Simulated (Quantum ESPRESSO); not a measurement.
# Infrared and Raman spectrum of ZnO from first principles

Zincite (ZnO, space group P6₃mc, No. 186), a = 3.184 Å and c = 5.147 Å. Zone-centre modes computed with LDA in Quantum ESPRESSO (a plane-wave cutoff of 1143 eV and 9 × 9 × 6 k-points), at the computed lattice constants. Each line is drawn with a width of 10 cm⁻¹, chosen for the plot; the lines are those of transverse modes, and the longitudinal ones of polar modes lie higher.

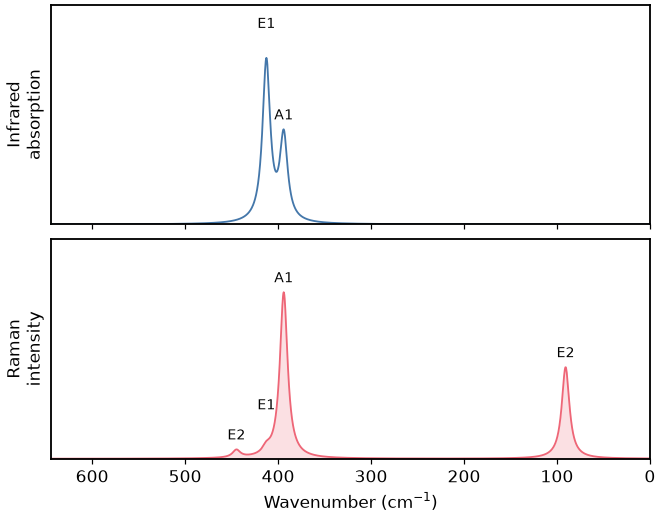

The primitive cell has four atoms, so there are 9 optical modes at the zone centre; they fall on six frequencies. The strongest infrared line is the E1 one at 412.6 cm⁻¹. In the Raman spectrum the A1 mode at 393.9 cm⁻¹ is the strongest. The crystal lacks a centre of inversion, which lets modes appear in both spectra: 394 and 413 cm⁻¹. The modes at 262 and 557 cm⁻¹ have next to no strength in either spectrum.

```
frequency (cm⁻¹)  modes  infrared (strongest = 100)  Raman (strongest = 100)
            90.7      2                           0                       55
           262.2      1                           0                        0
           393.9      1                          52                      100
           412.6      2                         100                      3.9
           444.8      2                           0                      4.6
           556.9      1                           0                        0
```

Measured cost of this study's runs, whether or not they are used above (LDA, ZnO, 4 atoms, k-mesh 9×9×6, cutoff 84 Ry), on shared hosts:

| program | run | hardware | wall time |
| --- | --- | --- | --- |
| Quantum ESPRESSO's pw.x | SCF | 4 MPI ranks of Arm Neoverse V2 | 25 s |
| Quantum ESPRESSO's ph.x | phonons by linear response | 4 MPI ranks of Arm Neoverse V2 | 46 min |
| Quantum ESPRESSO's dynmat.x | zone-centre modes, IR and Raman | 1 thread of Arm Neoverse V2 | 0.47 s |

Each time is that of one step. Some steps read the files of earlier runs, which need not all be listed here.

[This study's Quantum ESPRESSO runs used a patched development version (8.0dev).]
